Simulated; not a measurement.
# HfOs: bands on a fine mesh, and optics, part 3 of 3

Aim: levels on a fine mesh, and what follows from them: optical spectra of independent particles, band edges or the Fermi surface. Runs: cell and atoms relaxed (PAW); reference run (PAW and LAPW).

DFT LDA.

## Step 4: Reference run, fine mesh, LAPW

Contents of input.yaml:

```yaml
crystal:
  lattice:
    - [3.19836840856, 0.0, 0.0]
    - [0.0, 3.19836840856, 0.0]
    - [0.0, 0.0, 3.19836840856]
  atoms:
    - { symbol: Hf, position: [0.0, 0.0, 0.0] }
    - { symbol: Os, position: [0.5, 0.5, 0.5] }
kpoints:
  mp_grid: { grid: [10, 10, 10] }
scf:
  occupations: { method: fermi_dirac, width: 0.08 }
hamiltonian:
  xc: lda
  pseudopotentials: { kind: all_electron, lapw: { basis_error: 0.001 } }
output:
  forces: true
  stress: true
  eigenvalues: true
  eigenstates:
    nscf_kmesh: { grid: [16, 16, 16] }
    de_dk: true
    e_range: [-14, 14]
  optics:
    e_range: [0, 30]
    de: 0.2
    sigma: 0.1
    bands: { spectra_wanted_up_to: 30 }
    nscf_kmesh: { grid: [16, 16, 16] }
    drude_damping: 0.03
checkpoint:
  write: ck
  write_wavefunctions: false
```

Run with:

```console
$ dft run input.yaml --threads 1 --pin off --max-ram 3072MiB --backend cpu --events-out ev --progress --plain --runs-dir out
```

What it wrote:

```text
LAPW: plane waves up to 8.591 Å⁻¹, error target 1.0e-3 eV per atom; small_component_spin mean_spin; Hf in spheres of 1.407 Å, 42 of its electrons in bands, Dirac shells []; Os in spheres of 1.363 Å, 40 of its electrons in bands, Dirac shells [] (how accurate: hamiltonian.pseudopotentials.lapw.basis_error, Limitations)
Engine: dft
Pseudopotentials: kind: all_electron
Pseudopotential: Hf, LAPW, valence charge 42, lapw/all_electron/scalar/gaussian/Hf, Koelling and Harmon's equation, gaussian nucleus
Pseudopotential: Os, LAPW, valence charge 40, lapw/all_electron/scalar/gaussian/Os, Koelling and Harmon's equation, gaussian nucleus
Functional definition: SPW92
  exchange = slater_x
  correlation = pw_c
Crystal: 2 atoms, lattice volume = 32.718 Å³
Basis set: ecut = 281.2136085505655 eV, 365 PW (Γ), exchange–correlation at level 2
Bands: 50, of which v1, the nominal top of the filled ones, is band 41 counted from 1 (40 counted from 0)
Symmetry: 48 space group operations
Space group: Pm-3m (ITA 221), of the structure as read, at distance tolerance 3.2e-5 Å
k-points: 56 of 1000
Non-local potential: Hf, projectors of the file, none
Non-local potential: Os, projectors of the file, none
Initial density: superposition of atomic densities (chi_scale 0.1, normalization cell, long waves kept (reshape's long-wave potential 0.00 eV rms))
Initial wavefunctions: plane waves of lowest kinetic energy (no species holds an atomic orbital)
Functional: x = slater, c = lda
iter 1 solved again at ethr=4.87e-4 eV; its pass at ethr=1.00e-1 eV (dr2=4.00e-1 eV) is discarded
SCF iter   1: F=—  HF=-879167.613489 eV  |F-HF|=—  |Δ(HF+E_count)|=         —  Δρ=3.16e-2  dr2=4.00e-1  ethr=4.87e-4  ⟨swp⟩=2.8  Hψ=16937  notcnv=0
preconditioner: auto → Kerker (q_TF=auto, 3.180 Å⁻¹)  [metal: Δε(μ)=0.079 eV  Ē_g=31.568 eV  σ=0.080 eV  W_gap=0.23  n_scr=18 (ndim 8)  ℏωp=46.8 eV  f_vac=0.000  D(μ)=0.38/eV (n_scr^D=0)]
SCF iter   2: F=—  HF=-879167.353496 eV  |F-HF|=—  |Δ(HF+E_count)|=   2.60e-1  Δρ=1.82e-2  dr2=1.49e-1  ethr=4.87e-4  ⟨swp⟩=2.0  Hψ=8560  notcnv=0
SCF iter   3: F=—  HF=-879167.315346 eV  |F-HF|=—  |Δ(HF+E_count)|=   3.81e-2  Δρ=1.29e-2  dr2=8.80e-2  ethr=1.82e-4  ⟨swp⟩=2.0  Hψ=8169  notcnv=0
SCF iter   4: F=—  HF=-879167.286246 eV  |F-HF|=—  |Δ(HF+E_count)|=   2.91e-2  Δρ=5.78e-3  dr2=1.53e-2  ethr=1.07e-4  ⟨swp⟩=2.0  Hψ=7817  notcnv=0
SCF iter   5: F=—  HF=-879167.297035 eV  |F-HF|=—  |Δ(HF+E_count)|=         —  Δρ=7.29e-3  dr2=3.76e-2  ethr=1.86e-5  ⟨swp⟩=2.0  Hψ=8194  notcnv=0
the basis was enlarged: its passes take 455.3 KiB over the memory plan, 1 of 1 planned eigensolver slots
iter 6 solved again at ethr=9.22e-7 eV; its pass at ethr=1.86e-5 eV (dr2=7.56e-4 eV) is discarded
SCF iter   6: F=—  HF=-879167.285318 eV  |F-HF|=—  |Δ(HF+E_count)|=   1.17e-2  Δρ=1.25e-3  dr2=7.55e-4  ethr=9.22e-7  ⟨swp⟩=2.0  Hψ=13442  notcnv=0
SCF iter   7: F=—  HF=-879167.285099 eV  |F-HF|=—  |Δ(HF+E_count)|=   2.19e-4  Δρ=6.94e-4  dr2=1.91e-4  ethr=9.21e-7  ⟨swp⟩=2.0  Hψ=8206  notcnv=0
SCF iter   8: F=—  HF=-879167.285042 eV  |F-HF|=—  |Δ(HF+E_count)|=   5.67e-5  Δρ=3.92e-4  dr2=5.31e-5  ethr=2.33e-7  ⟨swp⟩=2.0  Hψ=8206  notcnv=0
SCF iter   9: F=—  HF=-879167.285038 eV  |F-HF|=—  |Δ(HF+E_count)|=   3.81e-6  Δρ=5.66e-5  dr2=8.95e-7  ethr=6.47e-8  ⟨swp⟩=2.0  Hψ=8206  notcnv=0
SCF iter  10: F=—  HF=-879167.285038 eV  |F-HF|=—  |Δ(HF+E_count)|=   2.19e-7  Δρ=1.92e-5  dr2=6.96e-8  ethr=1.09e-9  ⟨swp⟩=2.0  Hψ=8206  notcnv=0
SCF iter  11: F=—  HF=-879167.285038 eV  |F-HF|=—  |Δ(HF+E_count)|=   8.85e-9  Δρ=4.99e-6  dr2=8.47e-9  ethr=8.49e-11  ⟨swp⟩=2.0  Hψ=8206  notcnv=0
SCF iter  12: F=—  HF=-879167.285038 eV  |F-HF|=—  |Δ(HF+E_count)|=  8.15e-10  Δρ=1.33e-6  dr2=7.58e-10  ethr=1.13e-11 (applied; sched 1.03e-11)  ⟨swp⟩=2.0  Hψ=8206  notcnv=0
SCF iter  13: F=—  HF=-879167.285038 eV  |F-HF|=—  |Δ(HF+E_count)|=   1.86e-9  Δρ=8.63e-7  dr2=3.48e-10  ethr=1.13e-11 (applied; sched 1.00e-12)  ⟨swp⟩=2.0  Hψ=8206  notcnv=0
SCF iter  14: F=—  HF=-879167.285038 eV  |F-HF|=—  |Δ(HF+E_count)|=  4.66e-10  Δρ=4.45e-7  dr2=1.03e-10  ethr=1.13e-11 (applied; sched 1.00e-12)  ⟨swp⟩=2.0  Hψ=8206  notcnv=0
SCF iter  15: F=—  HF=-879167.285038 eV  |F-HF|=—  |Δ(HF+E_count)|=   1.05e-9  Δρ=1.20e-7  dr2=2.98e-12  ethr=1.13e-11 (applied; sched 1.00e-12)  ⟨swp⟩=2.0  Hψ=8206  notcnv=0
SCF iter  16: F=-879167.285038 eV  HF=-879167.285038 eV  |F-HF|=4.66e-10  |Δ(HF+E_count)|=  4.66e-10  Δρ=4.38e-8  dr2=3.57e-13  ethr=1.13e-11 (applied; sched 1.00e-12)  ⟨swp⟩=2.0  Hψ=8206  notcnv=0
SCF 1 converged in 16 iterations: F = -879167.285038 eV  dr2 = 3.57e-13
NSCF: frozen V_eff on 165 k-points
the basis was enlarged: its passes take 11.3 MiB over the memory plan, 1 of 1 planned eigensolver slots
NSCF: frozen V_eff on 165 k-points
SCF converged after 16 iterations
Free energy (F): -879167.285038 eV
Harris-Foulkes:  -879167.285038 eV  (|F-HF|=4.66e-10)
Internal energy: -879167.279280 eV  (E = F + TS)
E sigma→0 (E₀):  -879167.282159 eV
Entropy (-TS):   -0.005759 eV (-2.879 meV/atom)
Fermi energy:    27.621001 eV
--- Per-component energies (eV) ---
  E_band       = -6252.790572
  E_kinetic    = 984959.029805
  E_xc         = -17162.114021
  E_electrostatic = -1846964.195063  (all electrons and nuclei)
  E_smearing   = -0.005759  (= −TS)
  E_closure    = 0.000000  (closes the sum)
  E_atoms      = -879145.339698  (free atoms, spherical and without spin; not in F)
  Σ components = -879167.285038   (vs F -879167.285038, Δ=0.00e0)
  Basis errors (estimates in eV, not in F): energy 2.7e-4 per atom: plane waves 2.3e-4 (1.2e-4 summed), levels above the bands 3.4e-66, relativity 1.0e-8, radial functions 4.3e-5, core shells 7.2e-7; eigenvalues (radial functions only) 3.0e-6; not estimated: angular momenta, meshes, grids; target (lapw.basis_error) 1.0e-3; muffin-tin radii Hf 1.407 Å, Os 1.363 Å
--- Forces (eV/Å), atoms counted from 1 ---
  atom   1  Hf    -0.00000000    -0.00000000    -0.00000000
  atom   2  Os    -0.00000000     0.00000000     0.00000000
  max |Σ_I F_I| component: 8.41e-30 eV/Å
--- Stress (GPa, compression-positive) ---
        0.024835       0.000000       0.000000
        0.000000       0.024835      -0.000000
        0.000000      -0.000000       0.024835
  P = ⅓ Tr σ = 0.0248 GPa (0.248 kbar)
--- Band table (eV; the first three rows and the last of 56) ---
  k-point 0: bands = ["-344.7244", "-344.7244", "-344.7244", "-239.1092", "-239.1092", "-239.0313", "-239.0313", "-239.0313", "-173.1115", "-173.1115", "-173.0988", "-173.0988", "-173.0988", "-58.4546", "-34.0781", "-19.1073", "-19.1073", "-19.1073", "-19.0626", "-19.0626", "-19.0626", "-19.0070", "-17.8288", "-17.8288", "-17.8288", "-2.6472", "-2.6472", "-2.6472", "15.9597", "15.9597", "15.9597", "15.9739", "15.9739", "15.9739", "15.9849", "18.3767", "21.9481", "21.9481", "25.8973", "25.8973", "25.8973", "30.0967", "30.0967", "33.8384", "33.8384", "33.8384", "35.9457", "35.9457", "35.9457", "42.3885"]
  k-point 1: bands = ["-344.7244", "-344.7244", "-344.7244", "-239.1092", "-239.1092", "-239.0313", "-239.0313", "-239.0313", "-173.1115", "-173.1115", "-173.0988", "-173.0988", "-173.0988", "-58.4543", "-34.0765", "-19.1075", "-19.1073", "-19.1073", "-19.0626", "-19.0626", "-19.0626", "-19.0071", "-17.8377", "-17.8276", "-17.8276", "-2.6946", "-2.6466", "-2.6466", "15.9561", "15.9609", "15.9609", "15.9688", "15.9744", "15.9744", "15.9827", "18.6185", "22.0622", "22.1326", "25.8683", "25.8683", "25.9750", "29.7727", "30.1988", "32.7140", "32.7140", "33.6418", "35.1637", "37.3114", "37.3114", "42.6901"]
  k-point 2: bands = ["-344.7244", "-344.7244", "-344.7244", "-239.1092", "-239.1092", "-239.0313", "-239.0313", "-239.0313", "-173.1115", "-173.1115", "-173.0988", "-173.0988", "-173.0988", "-58.4535", "-34.0723", "-19.1080", "-19.1072", "-19.1072", "-19.0627", "-19.0624", "-19.0624", "-19.0071", "-17.8607", "-17.8243", "-17.8243", "-2.8165", "-2.6448", "-2.6448", "15.9469", "15.9560", "15.9617", "15.9617", "15.9769", "15.9783", "15.9783", "19.3110", "22.3948", "22.6152", "25.8069", "25.8069", "26.1927", "28.9401", "30.3572", "31.2094", "31.2094", "33.1275", "33.7517", "39.5356", "39.5356", "43.4235"]
  k-point 55: bands = ["-344.7244", "-344.7244", "-344.7244", "-239.1092", "-239.1092", "-239.0313", "-239.0313", "-239.0313", "-173.1115", "-173.1115", "-173.0988", "-173.0988", "-173.0988", "-58.4451", "-34.0214", "-19.1090", "-19.1090", "-19.1090", "-19.0618", "-19.0618", "-19.0618", "-19.0073", "-17.9084", "-17.9084", "-17.9084", "-3.0205", "-3.0205", "-3.0205", "15.9480", "15.9550", "15.9550", "15.9550", "15.9916", "15.9916", "15.9916", "24.3196", "24.3196", "24.3196", "25.4265", "25.4265", "25.4265", "28.2057", "28.2057", "32.0558", "34.0591", "34.0591", "36.4059", "38.8617", "38.8617", "38.8617"]
--- Fermi surface from the table of eigenstates, both spin states counted (twice the sheets' area in a run without spin) ---
  How far the three rows differ hints at the mesh's error and does not bound it.
  reading                E - E_F (eV)   area (Å⁻²)  resistivity times mean free path along x, y, z (Ω·m²), under one mean free path over the surface
  by tetrahedra               -0.1040       14.284  2.1403e-15  2.1403e-15  2.1403e-15
  by the states' slopes       -0.0766       14.680  2.0826e-15  2.0826e-15  2.0826e-15
  on every second point       -0.1484        9.094  3.3618e-15  3.3618e-15  3.3618e-15
```

Run time: 2.2 min. Hardware: 1 thread of AMD EPYC 9R45 (Zen 5), shared host; peak memory 0.71 GiB.

Dielectric function (mesh 16×16×16, lines of 0.1 eV; the Drude term is formed anew from the plasma energy of the Fermi-surface sheets, so it departs from the program's file; smoothed further over energy, so single values depart from the program's file; independent particles, no excitons); n, R and the loss function are for light polarised along x:

| E (eV) | Re εxx | Im εxx | n | R | loss |
| --- | --- | --- | --- | --- | --- |
| 1.0 | 9.33 | 17.54 | 3.82 | 0.464 | 0.044 |
| 2.2 | 18.33 | 28.91 | 5.13 | 0.549 | 0.025 |
| 3.4 | 1.22 | 21.79 | 3.39 | 0.541 | 0.046 |
| 4.6 | -3.75 | 16.95 | 2.61 | 0.557 | 0.056 |
| 5.8 | -3.94 | 11.15 | 1.99 | 0.527 | 0.080 |
| 7.0 | -4.12 | 10.92 | 1.94 | 0.531 | 0.080 |
| 8.2 | -4.81 | 4.97 | 1.03 | 0.589 | 0.104 |
| 9.4 | -2.88 | 2.89 | 0.78 | 0.532 | 0.174 |
| 10.6 | -1.34 | 2.56 | 0.88 | 0.377 | 0.307 |
| 11.8 | -0.77 | 2.57 | 0.98 | 0.307 | 0.357 |
| 13.0 | -0.70 | 2.33 | 0.93 | 0.297 | 0.394 |
| 14.2 | -0.63 | 2.29 | 0.94 | 0.287 | 0.406 |
| 15.4 | -0.12 | 1.48 | 0.83 | 0.201 | 0.672 |
| 16.6 | 0.33 | 2.34 | 1.16 | 0.183 | 0.419 |
| 17.8 | -0.66 | 2.32 | 0.93 | 0.292 | 0.399 |
| 19.0 | -1.03 | 1.37 | 0.58 | 0.398 | 0.466 |
| 20.2 | -0.37 | 0.77 | 0.49 | 0.305 | 1.057 |
| 21.4 | -0.04 | 0.66 | 0.56 | 0.197 | 1.516 |
| 22.6 | 0.24 | 0.73 | 0.71 | 0.109 | 1.227 |
| 23.8 | 0.12 | 0.68 | 0.63 | 0.142 | 1.439 |
| 25.0 | 0.39 | 0.45 | 0.70 | 0.063 | 1.260 |
| 26.2 | 0.54 | 0.50 | 0.80 | 0.042 | 0.922 |
| 27.4 | 0.66 | 0.45 | 0.86 | 0.025 | 0.700 |
| 28.6 | 0.82 | 0.37 | 0.93 | 0.012 | 0.459 |
| 29.8 | 1.20 | 0.32 | 1.10 | 0.007 | 0.206 |

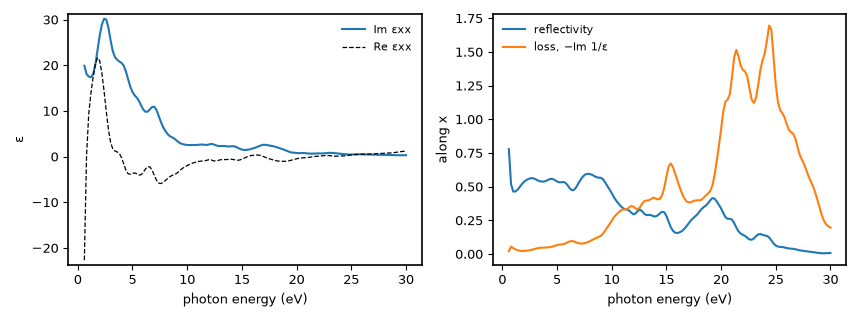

Dielectric function, reflectivity and loss function (mesh 16×16×16, lines of 0.1 eV).

Sheets of the Fermi surface:

| spin | band | filled share of the zone | states (1/eV/cell) | mean speed (10⁶ m/s) | area (1/Å²) |
| --- | --- | --- | --- | --- | --- |
| both | 40 | 0.992 | 0.049 | 1.00 | 1.23 |
| both | 41 | 0.968 | 0.122 | 0.91 | 2.78 |
| both | 42 | 0.040 | 0.152 | 0.87 | 3.28 |

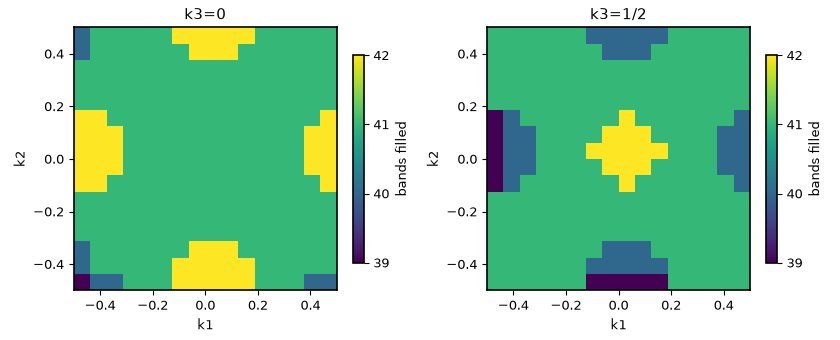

Cuts through the zone, coloured by the number of bands under the Fermi level; borders are the Fermi surface at the mesh's resolution.

## Step 5: Side by side

| run | mesh | states at the Fermi level (1/eV/atom) | plasma energy x, y, z (eV) | mean speed (10⁶ m/s) |
| --- | --- | --- | --- | --- |
| reference run, PAW | 16×16×16 | 0.16 | 4.62, 4.62, 4.62 | 0.90 |
| reference run, LAPW | 16×16×16 | 0.16 | 4.62, 4.62, 4.62 | 0.90 |

## Step 6: Summary of results

What follows sums up all 3 parts.

| quantity | value |
| --- | --- |
| gap | none |
| strongest local maximum of Im εxx | 2.4 eV |
| peak of the loss function along x | 24.4 eV |

**Reading.** There is no gap, but the mesh doesn't resolve the Fermi surface: the program's readings of its area differ widely, so the numbers above are rough and none is quoted. The spectra hold no excitons and no local fields. Cautions: frozen-core PAW files fitted under PBE, their cores solved anew for the functional of the run; no spin-orbit coupling on heavy atoms; these sums move with the mesh, by several per cent and more for small sheets; Fermi surface not resolved by the mesh.
